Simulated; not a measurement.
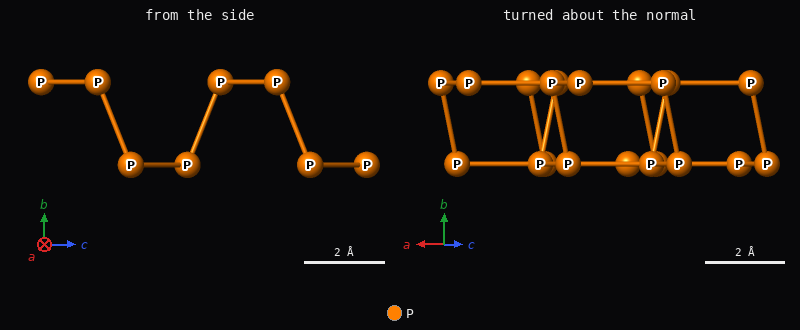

A ball-and-stick picture of a periodic sheet, seen from the side and turned about the normal. The surface normal points up in side views; the vacuum is left out. 2×2 cells are drawn in the plane, with atoms at the edges repeated.

The cell holds 4 P.

Question: Read the thickness off the scale bar.

Answer: About 2.1 Å from the lowest to the highest atom.

Question: Name the atomic layers in order from the top face down.

Answer: Two planes: P / P.

Question: How are the atoms coordinated and connected?

Answer: Each P atom is coordinated by three P in a trigonal pyramidal arrangement at about 2.2 Å. The bonds build P layers parallel to the surface.

The structure comes from a structure listed in the Materials Project. The cell was then strained or its atoms displaced on purpose. The program was used for an electronic-structure calculation on it.

Time and hardware: the r2SCAN single point behind this (4 atoms in its input) took 27 s (wall time) on one thread of Arm Neoverse V1, with a peak memory of 1.5 GiB. The host was shared, so the time is rough. The program was a development build.
